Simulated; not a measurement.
# Sr2PtAu(001) (Amm2 bulk, slab 9 Å thick): simulated STM

The task: relax Sr2PtAu(001) (Amm2 bulk, slab 9 Å thick) and compute the vacuum tail of its states by energy, as an STM tip samples it.

Computed with an electronic-structure code (DFT PBE, scalar-relativistic, plane waves, PAW, unless a step's input says otherwise).

## (1) Starting point

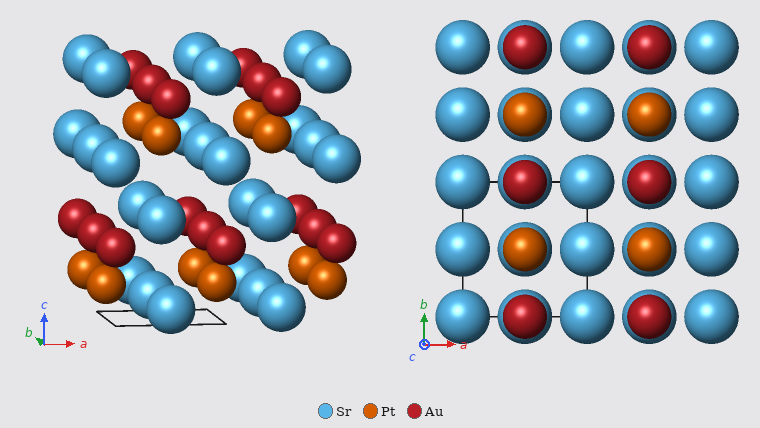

Start, viewed from the side (left, normal up) and from above (right); strontium blue, platinum orange, gold red; 2×2 surface cells, with atoms on the cell's edges repeated; the outline under the slab is one cell, and the vacuum is left out.

As a file:

```xyz
8
Lattice="4.2651 0.0000 0.0000 0.0000 4.6185 0.0000 0.0000 0.0000 26.8329" Properties=species:S:1:pos:R:3 pbc="T T T"
Sr    2.1326    0.0000    9.0000
Pt    0.0000    2.3093    9.7317
Au    0.0000    0.0000   11.4187
Sr    2.1326    2.3093   12.1656
Sr    0.0000    0.0000   14.6673
Pt    2.1326    2.3093   15.3990
Au    2.1326    0.0000   17.0861
Sr    0.0000    2.3093   17.8329
```

Slab cut from the bulk at the bulk's listed lattice constants, lower half held.

## (2) Relaxing the atoms

File input.yaml:

```yaml
crystal:
  lattice:
    - [4.26513916, 0.0, 0.0]
    - [0.0, 4.61853621, 0.0]
    - [0.0, 0.0, 26.8328946667]
  atoms:
    - { symbol: Sr, position: [0.5, 0.0, 0.3354092099] }
    - { symbol: Pt, position: [0.0, 0.5, 0.3626782699] }
    - { symbol: Au, position: [0.0, 0.0, 0.42554933] }
    - { symbol: Sr, position: [0.5, 0.5, 0.4533825] }
    - { symbol: Sr, position: [0.0, 0.0, 0.5466175] }
    - { symbol: Pt, position: [0.5, 0.5, 0.57388657] }
    - { symbol: Au, position: [0.5, 0.0, 0.6367576201] }
    - { symbol: Sr, position: [0.0, 0.5, 0.6645907901] }
basis:
  ecutwfc: 420
  fft_grid_basis: typed
kpoints:
  mp_grid: { grid: [6, 6, 1] }
hamiltonian:
  xc: pbe
scf:
  occupations: { method: gaussian, width: 0.1 }
output:
  forces: true
  eigenvalues: true
efield:
  axis: 3
  dipole_correction: true
  ramp_width: 0.04
relax:
  adjacent_minimum: "off"
  f_tol: 0.04
  max_steps: 40
  constraints: [{ sites: [0, 1, 2, 3] }]
```

Launch:

```sh
$ dft run input.yaml --threads 1 --pin off --max-ram 2211MiB --backend cpu --events-out ev --progress --plain --runs-dir out
```

What it wrote (excerpt; [...] marks lines left out):

```text
Warning: RAYON_NUM_THREADS=1 ignored (pool sized by the plan → 1); use --threads N
[...]
Pseudopotentials: kind: paw
Pseudopotential: Sr, paw, valence charge 10, recommended cutoff 420 eV (normal), Sr.paw
Pseudopotential: Pt, paw, valence charge 18, recommended cutoff 420 eV (normal), Pt.paw
Pseudopotential: Au, paw, valence charge 19, recommended cutoff 420 eV (normal), Au.paw
Functional definition: PBE
[...]
Crystal: 8 atoms, lattice volume = 528.573 Å³
Basis set: ecut = 420 eV, 10325 PW (Γ), exchange–correlation on 60×64×360 points (8 copies of the dense FFT grid, shifted against one another)
Bands: 69, of which v1, the nominal top of the filled ones, is band 57 counted from 1 (56 counted from 0)
Symmetry: 4 space group operations
Space group: Pmm2 (ITA 25), of the structure as read, at distance tolerance 8.1e-5 Å
k-points: 16 of 36
[...]
SCF iter   1: F=—  HF=-65526.943449 eV  |F-HF|=—  |Δ(HF+E_count)|=         —  Δρ=1.66e-3  dr2=9.31e-2  ethr=1.77e-3  p=0.044 e·Å  D=1.49e-2 V/Å  ΔV_dip=-0.40 eV  dr2_dipole=4.17e-2  V_vac-E_F(+/−)=2.29/2.69 eV  ⟨swp⟩=13.7  Hψ=6539  notcnv=0  defer=1
[...]
relax step   1: F+E_penalty+E_count = -65526.94257310 eV  Δ(F+E_penalty+E_count) = +0.000e0 eV  max|allowed force component| = 2.212e-1 eV/Å  Δτ_max = 0.0000 Å  (6 SCF iters, dr2 threshold 4.00e-5 eV, accepted)
[...]
SCF converged after 4 iterations
Free energy (F): -65526.959244 eV
[...]
E sigma→0 (E₀):  -65526.950797 eV
Entropy (-TS):   -0.016894 eV (-2.112 meV/atom)
Fermi energy:    3.452441 eV
Dipole field:    D = 0.004905 V/Å  (p = 0.014327 e·Å, saw-weighted, corrected)
Work function:   Φ+ = 2.2416 eV   Φ− = 2.3732 eV
Levels:          The Fermi level and band energies are counted from a zero that moves with the ramp; work functions are not
[...]
--- Forces (eV/Å), atoms counted from 1 ---
  atom   1  Sr     0.00000000     0.00000000    -0.19639942
  atom   2  Pt     0.00000000     0.00000000     0.16483168
  atom   3  Au     0.00000000     0.00000000     0.05832398
  atom   4  Sr     0.00000000     0.00000000    -0.03329433
  atom   5  Sr     0.00000000     0.00000000    -0.02704147
  atom   6  Pt     0.00000000     0.00000000    -0.00144983
  atom   7  Au     0.00000000     0.00000000     0.02751392
  atom   8  Sr     0.00000000     0.00000000     0.00750119
[...]
--- Band table (eV; the first three rows and the last of 16) ---
[...]
--- Relaxed structure (3 steps of the walk, 3 accepted, 0 SCFs on fresh bases) ---
  F+E_penalty+E_count = -65526.95924410 eV   max|allowed force component| = 2.751e-2 eV/Å
  atoms:
    - { symbol: Sr, position: [0.5, 0.0, 0.33540920989999995] }
    - { symbol: Pt, position: [0.0, 0.5, 0.3626782698999999] }
    - { symbol: Au, position: [0.0, 0.0, 0.42554932999999995] }
    - { symbol: Sr, position: [0.5, 0.5, 0.4533824999999999] }
    - { symbol: Sr, position: [0.0, 0.0, 0.54822892090432] }
    - { symbol: Pt, position: [0.5, 0.5, 0.5760537296572066] }
    - { symbol: Au, position: [0.5, 0.0, 0.6405722087236658] }
    - { symbol: Sr, position: [0.0, 0.5, 0.6640028613517303] }
```

Wall time 2.9 min (1 thread of Arm Neoverse V1, shared host); peak memory 0.84 GiB.

The steps of the relaxation:

```
step  energy from step 1 (eV/cell)  largest force component (eV/Å)
   1                        0.0000                          0.2212
   2                       -0.0167                          0.0275
   3                       -0.0167                          0.0275
```

Step 1 is the start.

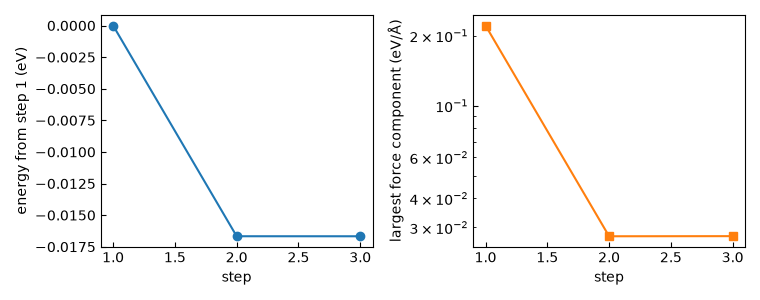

Energy and largest force along the relaxation.

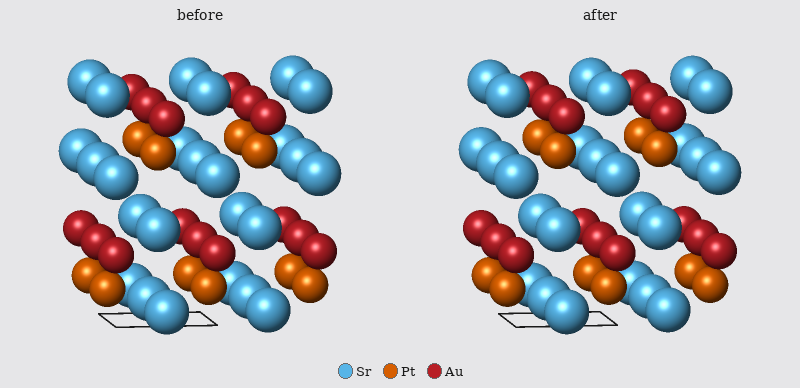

The structure before (left) and after (right) the relaxation, drawn at the same scale.

A dipole layer in the vacuum cancels the field that periodic copies would set up if the slab's two faces differ.

Atoms 1, 2, 3, 4 (counted from 1; the input counts from 0) are held at their places.

This gives work function 2.24 eV (top face), 2.37 eV (bottom face); dipole along +c 0.014 e·Å per cell.

## (3) Densities by energy window

The windows are in eV from the zero of bias; a denser mesh resolves them.

File input.yaml:

```yaml
crystal:
  lattice:
    - [4.26513916, 0.0, 0.0]
    - [0.0, 4.61853621, 0.0]
    - [0.0, 0.0, 26.8328946667]
  atoms:
    - { symbol: Sr, position: [0.5, 0.0, 0.3354092099] }
    - { symbol: Pt, position: [0.0, 0.5, 0.3626782699] }
    - { symbol: Au, position: [0.0, 0.0, 0.42554933] }
    - { symbol: Sr, position: [0.5, 0.5, 0.4533825] }
    - { symbol: Sr, position: [0.0, 0.0, 0.5482289209] }
    - { symbol: Pt, position: [0.5, 0.5, 0.5760537297] }
    - { symbol: Au, position: [0.5, 0.0, 0.6405722087] }
    - { symbol: Sr, position: [0.0, 0.5, 0.6640028614] }
basis:
  ecutwfc: 420
  fft_grid_basis: typed
kpoints:
  mp_grid: { grid: [14, 13, 1] }
hamiltonian:
  xc: pbe
scf:
  occupations: { method: gaussian, width: 0.1 }
output:
  forces: true
  eigenvalues: true
  band_densities:
    - { e_range: [-2.0, -1.0] }
    - { e_range: [-1.0, -0.5] }
    - { e_range: [-0.5, -0.25] }
    - { e_range: [-0.25, 0.0] }
    - { e_range: [0.0, 0.25] }
    - { e_range: [0.25, 0.5] }
    - { e_range: [0.5, 1.0] }
  band_residual_tolerance: 1.0e-05
  write_potential: true
  elf: true
  write_density: true
  volumetric_format: npy
efield:
  axis: 3
  dipole_correction: true
  ramp_width: 0.04
checkpoint:
  read: start.run
  write: ck
  compress: false
  write_wavefunctions: false
  write_every: 100000
```

Launch:

```sh
$ dft run input.yaml --threads 1 --pin off --max-ram 2211MiB --backend cpu --events-out ev --progress --plain --runs-dir out
```

What it wrote:

```text
Warning: RAYON_NUM_THREADS=1 ignored (pool sized by the plan → 1); use --threads N
Engine: dft, aarch64-unknown-linux-gnu
[... 5 set-up lines as earlier in the session ...]
  parameter kappa = 0.804
  parameter beta = 0.06672455060314922
  exchange = pbe_x(kappa = kappa, mu = beta*pi^2/3)
  correlation = pbe_c(beta = beta)
Crystal: 8 atoms, lattice volume = 528.573 Å³
Basis set: ecut = 420 eV, 10325 PW (Γ), exchange–correlation on 60×64×360 points (8 copies of the dense FFT grid, shifted against one another)
Bands: 69, of which v1, the nominal top of the filled ones, is band 57 counted from 1 (56 counted from 0)
[... 2 set-up lines as earlier in the session ...]
k-points: 56 of 182
Non-local potential: Sr, projectors of the file, l = 0: 3, l = 1: 2, l = 2: 2
Non-local potential: Pt, projectors of the file, l = 0: 3, l = 1: 2, l = 2: 2, l = 3: 1
Non-local potential: Au, projectors of the file, l = 0: 3, l = 1: 2, l = 2: 2, l = 3: 1
PAW form: soft (Blöchl's): semilocal exchange-correlation on the pseudo side does not see the compensation charge
PAW one-centre angular grid: Sr, 110 points (default); XC on 64 Gauss nodes
PAW one-centre angular grid: Pt, 590 points (default); XC on 64 Gauss nodes
PAW one-centre angular grid: Au, 590 points (default); XC on 64 Gauss nodes
Initial density: read from a saved state, or passed on in memory by an earlier SCF of this step, an earlier step, the calling program or the single point that the run made first
Initial wavefunctions: pseudopotential atomic-orbital guess
Functional: x = pbe(κ = 0.804, μ = 0.2195149727645171), c = pbe(β = 0.06672455060314922)
iter 1 solved again at ethr=4.98e-6 eV; its pass at ethr=3.10e-3 eV (dr2=5.68e-3 eV) is discarded
SCF iter   1: F=—  HF=-65526.943044 eV  |F-HF|=—  |Δ(HF+E_count)|=         —  Δρ=2.24e-4  dr2=1.40e-3  ethr=4.98e-6  p=0.015 e·Å  D=4.97e-3 V/Å  ΔV_dip=-0.13 eV  dr2_dipole=5.23e-4  V_vac-E_F(+/−)=2.14/2.27 eV  ⟨swp⟩=4.1  Hψ=31901  notcnv=0
efield: sawtooth ramp at fractional position 0.9800 (handed on by an earlier solve), width 0.0400; the density the first Hamiltonian is built on has a dipole p = 0.015 e·Å; the dipole correction subtracts the counter field D = 4.97e-3 V/Å, which shifts the + side's vacuum level by -0.13 eV against the − side's; the planar-averaged density in the ramp window peaks in size at 2.9e-6 e/Å³
preconditioner: auto → LDOS  [metal: Δε(μ)=0.032 eV  Ē_g=9.706 eV  σ=0.100 eV  W_gap=0.18  n_scr=90 (ndim 8)  ℏωp=13.9 eV  f_vac=0.547  D(μ)=3.22/eV (n_scr^D=8)  β→1.0]
SCF iter   2: F=—  HF=-65526.942862 eV  |F-HF|=—  |Δ(HF+E_count)|=   1.82e-4  Δρ=1.22e-4  dr2=1.29e-4  ethr=1.23e-6  p=0.012 e·Å  D=4.18e-3 V/Å  ΔV_dip=-0.11 eV  dr2_dipole=2.17e-6  V_vac-E_F(+/−)=2.15/2.26 eV  ⟨swp⟩=2.0  Hψ=5182  notcnv=0
SCF iter   3: F=—  HF=-65526.942877 eV  |F-HF|=—  |Δ(HF+E_count)|=   1.49e-5  Δρ=1.23e-4  dr2=1.24e-4  ethr=1.13e-7  p=0.012 e·Å  D=4.18e-3 V/Å  ΔV_dip=-0.11 eV  dr2_dipole=1.54e-6  V_vac-E_F(+/−)=2.15/2.26 eV  ⟨swp⟩=2.0  Hψ=7193  notcnv=0
SCF iter   4: F=—  HF=-65526.942852 eV  |F-HF|=—  |Δ(HF+E_count)|=   2.45e-5  Δρ=1.67e-5  dr2=2.60e-6  ethr=1.08e-7  p=0.012 e·Å  D=4.15e-3 V/Å  ΔV_dip=-0.11 eV  dr2_dipole=1.78e-9  V_vac-E_F(+/−)=2.15/2.26 eV  ⟨swp⟩=2.0  Hψ=5270  notcnv=0
SCF iter   5: F=—  HF=-65526.942859 eV  |F-HF|=—  |Δ(HF+E_count)|=   6.91e-6  Δρ=8.94e-6  dr2=1.02e-6  ethr=2.28e-9  p=0.012 e·Å  D=4.13e-3 V/Å  ΔV_dip=-0.11 eV  dr2_dipole=4.26e-8  V_vac-E_F(+/−)=2.15/2.26 eV  ⟨swp⟩=2.2  Hψ=6700  notcnv=0
SCF iter   6: F=-65526.942859 eV  HF=-65526.942859 eV  |F-HF|=7.19e-9  |Δ(HF+E_count)|=   4.86e-8  Δρ=2.03e-6  dr2=3.76e-8  ethr=8.77e-11  p=0.012 e·Å  D=4.13e-3 V/Å  ΔV_dip=-0.11 eV  dr2_dipole=6.46e-9  V_vac-E_F(+/−)=2.15/2.26 eV  ⟨swp⟩=20.6  Hψ=37517  notcnv=0
SCF 1 converged in 6 iterations: F = -65526.942859 eV  dr2 = 3.76e-8
WARN: The output density's exchange-correlation potential varies sharply where the density is thin. Do not read a vacuum level from v_tot or v_xc, or from such a field of the output density. On a cell that repeats whose density bears no net charge and no dipole along the vacuum's axis use v_es (v_loc + v_h of the components); under efield.dipole_correction with no amplitude use v_es + v_field, which holds any external_charges[].barrier, or the levels of the report's work_function block, which leave it out; under a non-zero efield.amplitude the vacuum is tilted and has no level; on a cell that repeats and bears such a dipole with no correction it is tilted too, and efield.dipole_correction with no amplitude gives each side of its ramp a level where efield: is served; in a cell that repeats whose density bears a net charge (total_charge, or a fill off its count) it is curved and has none; of a slab under crystal.periodic whose density bears no net charge use v_es, which has a level on each side, short of where the two are joined; of another it falls or rises all the way out and has none; of a slab beside external_charges read slab_vacuum_level instead, which it has where they leave it neutral. The grid or the basis barely resolves most such structure, and the values can differ between equally converged runs; as a rule a tighter scf.convergence.dr2_threshold does not remove it. Where the density itself ripples (under the LDA too) a higher basis.ecutwfc lessens it. The files hold the spikes' plane waves up to the density's cutoff. Files: v_tot_of_output_density and the like, and their columns of v_z.tsv (output.write_potential); v_xc_of_output_density and the like, and their columns of v_comp_z.tsv (output.write_potential_components). Measured: with its Gaussian average of σ = 0.25 Å subtracted twice, the exchange-correlation potential is over 0.1 eV at 1493 of the grid points where the equally averaged density (valence and model cores) is under 1e-3 e/Å³, and 1.12 eV at the most among them, at an averaged density of 2.6e-8 e/Å³. The input density's (outcome.potential() and, of a run that writes arrays, v_tot and v_xc) is over 0.1 eV, so measured, at 6 points of its own thin density, 0.153 eV at the most. See output.write_potential in the manual, Limitations
SCF converged after 6 iterations
Free energy (F): -65526.942859 eV
Harris-Foulkes:  -65526.942859 eV  (|F-HF|=7.19e-9)
Internal energy: -65526.926644 eV  (E = F + TS)
E sigma→0 (E₀):  -65526.934751 eV
Entropy (-TS):   -0.016215 eV (-2.027 meV/atom)
Fermi energy:    3.553137 eV
Dipole field:    D = 0.004197 V/Å  (p = 0.012260 e·Å, saw-weighted, corrected)
Work function:   Φ+ = 2.1504 eV   Φ− = 2.2631 eV
Levels:          The Fermi level and band energies are counted from a zero that moves with the ramp; work functions are not
--- Per-component energies (eV) ---
  E_band       = -2585.267989
  E_kinetic    = 3469.879140
  E_local      = -108848.884690  (includes V_loc(G=0)·N_el)
  E_nonlocal   = 1355.307014
  E_hartree    = 52355.185623
  E_xc         = -1672.822720
  E_vxc        = -1803.526059  (∫ρ·V_xc dr)
  E_paw        = -49101.452662  (= ΣΔE_a)
  E_vpaw       = -1468.404002  (= ΣTr[D̂ρ^β])
  E_aug_tail   = 0.003214  (compensation charges beyond the density's cutoff)
  E_efield     = 0.000026  (sawtooth field / dipole correction)
  E_vefield    = -0.018387  (∫n·V_field dr)
  E_ewald      = 36915.858411
  E_smearing   = -0.016215  (= −TS)
  E_closure    = 0.000000  (closes the sum)
  Σ components = -65526.942859   (vs F -65526.942859, Δ=0.00e0)
--- Forces (eV/Å), atoms counted from 1 ---
  atom   1  Sr     0.00000000     0.00000000    -0.20344668
  atom   2  Pt     0.00000000     0.00000000     0.16720746
  atom   3  Au     0.00000000     0.00000000     0.05040651
  atom   4  Sr     0.00000000     0.00000000    -0.02763608
  atom   5  Sr     0.00000000     0.00000000    -0.02825358
  atom   6  Pt     0.00000000     0.00000000     0.00814632
  atom   7  Au     0.00000000     0.00000000     0.01504861
  atom   8  Sr     0.00000000     0.00000000     0.01847980
  max |Σ_I F_I| component: 4.76e-5 eV/Å
--- Band table (eV; the first three rows and the last of 56) ---
  k-point 0: bands = ["-102.1568", "-102.0715", "-93.9919", "-93.7627", "-53.6057", "-53.5796", "-53.5559", "-53.5452", "-53.5024", "-53.4501", "-48.2414", "-48.2400", "-48.2322", "-48.0568", "-48.0162", "-47.9684", "-32.4982", "-32.3314", "-31.8718", "-31.8335", "-14.6416", "-14.5172", "-14.5039", "-14.4258", "-14.2801", "-14.2437", "-14.0035", "-13.9604", "-13.8883", "-13.8745", "-13.8322", "-13.7925", "-2.5001", "-2.1864", "-1.2591", "-1.2389", "-1.0961", "-1.0635", "-0.9986", "-0.9951", "-0.9895", "-0.9572", "-0.7758", "-0.6514", "0.1652", "0.3733", "1.0194", "1.2185", "1.2287", "1.2319", "1.3666", "1.5209", "1.5256", "1.6905", "1.7009", "1.9691", "3.9975", "4.2213", "5.0559", "5.4058", "5.5069", "5.6326", "5.7602", "5.7978", "5.9691", "6.2549", "6.3087", "6.5487", "6.5531"]
  k-point 1: bands = ["-102.1568", "-102.0715", "-93.9919", "-93.7627", "-53.6057", "-53.5796", "-53.5559", "-53.5452", "-53.5024", "-53.4501", "-48.2413", "-48.2400", "-48.2322", "-48.0568", "-48.0162", "-47.9684", "-32.4981", "-32.3312", "-31.8715", "-31.8335", "-14.6411", "-14.5169", "-14.5085", "-14.4261", "-14.2845", "-14.2439", "-14.0047", "-13.9644", "-13.8877", "-13.8742", "-13.8336", "-13.7937", "-2.4452", "-2.1355", "-1.2461", "-1.2276", "-1.1559", "-1.0850", "-0.9972", "-0.9779", "-0.9476", "-0.8943", "-0.7798", "-0.6551", "0.1997", "0.3973", "1.0415", "1.1846", "1.2110", "1.2905", "1.3574", "1.4858", "1.5514", "1.6214", "1.7196", "2.0257", "4.0293", "4.2054", "4.8707", "5.3356", "5.3983", "5.4885", "5.7157", "5.8837", "6.0206", "6.1570", "6.3521", "6.4530", "6.4775"]
  k-point 2: bands = ["-102.1568", "-102.0715", "-93.9919", "-93.7627", "-53.6057", "-53.5796", "-53.5559", "-53.5452", "-53.5025", "-53.4501", "-48.2413", "-48.2401", "-48.2322", "-48.0569", "-48.0161", "-47.9683", "-32.4977", "-32.3308", "-31.8707", "-31.8336", "-14.6399", "-14.5214", "-14.5157", "-14.4269", "-14.2967", "-14.2445", "-14.0104", "-13.9721", "-13.8857", "-13.8763", "-13.8356", "-13.7970", "-2.2841", "-1.9869", "-1.2336", "-1.1977", "-1.1882", "-1.1416", "-0.9455", "-0.9249", "-0.9210", "-0.7923", "-0.7900", "-0.6645", "0.2814", "0.4568", "1.0697", "1.1573", "1.1924", "1.3404", "1.3625", "1.4315", "1.5130", "1.6073", "1.7685", "2.1343", "4.0279", "4.1474", "4.3203", "5.0140", "5.2709", "5.4238", "5.7660", "5.9321", "5.9971", "6.0745", "6.2904", "6.3606", "6.4712"]
  k-point 55: bands = ["-102.1568", "-102.0715", "-93.9919", "-93.7627", "-53.6061", "-53.5797", "-53.5559", "-53.5456", "-53.5025", "-53.4501", "-48.2411", "-48.2403", "-48.2331", "-48.0571", "-48.0170", "-47.9681", "-32.4913", "-32.3246", "-31.8617", "-31.8297", "-14.6185", "-14.5510", "-14.5408", "-14.4959", "-14.3567", "-14.3244", "-14.0218", "-14.0212", "-13.9405", "-13.9037", "-13.8841", "-13.8598", "-1.3605", "-1.3027", "-1.0778", "-1.0740", "-1.0513", "-1.0431", "-0.9644", "-0.8997", "-0.6980", "-0.5145", "-0.2014", "-0.1698", "0.8464", "1.0207", "1.1161", "1.1750", "1.2027", "1.5092", "1.5499", "1.7116", "1.7582", "1.9127", "2.0071", "2.2359", "3.8994", "3.9225", "4.1945", "4.2711", "4.6621", "4.7509", "4.9228", "4.9373", "5.4784", "5.5414", "5.8572", "6.0077", "6.1444"]
--- Band densities, each state counted as filled ---
  window                                       electrons  max residual (eV)  cut levels
  e_range: [-2, -1]                             8.340659             3.4e-9           0
  e_range: [-1, -0.5]                           0.835165             4.1e-9           0
  e_range: [-0.5, -0.25]                        0.483516             3.3e-9           0
  e_range: [-0.25, 0]                           0.549451             5.5e-9           0
  e_range: [0, 0.25]                            1.076923             4.4e-6           0
  e_range: [0.25, 0.5]                          1.417582             3.5e-6           0
  e_range: [0.5, 1]                             3.208791             3.4e-6           0
```

It took 6.6 min on 1 thread of Arm Neoverse V1, shared host; peak memory 1.5 GiB.

Read from this run: work function 2.15 eV (top face), 2.26 eV (bottom face); dipole along +c 0.012 e·Å per cell.

band_densities.tsv:

```
# window	n_electrons	max_residual_ev	n_cut_levels
# fermi_ev = 3.553137
# range_zeros_ev = 3.553137
# range_zeros_ev: from where a range's energies are measured, in spin up and in spin down where the run solves two channels
e_range_-2_-1	8.340659	3.432e-9	0
e_range_-1_-0.5	0.835165	4.059e-9	0
e_range_-0.5_-0.25	0.483516	3.265e-9	0
e_range_-0.25_0	0.549451	5.471e-9	0
e_range_0_0.25	1.076923	4.450e-6	0
e_range_0.25_0.5	1.417582	3.456e-6	0
e_range_0.5_1	3.208791	3.444e-6	0
```

[end of part 1 of 2]
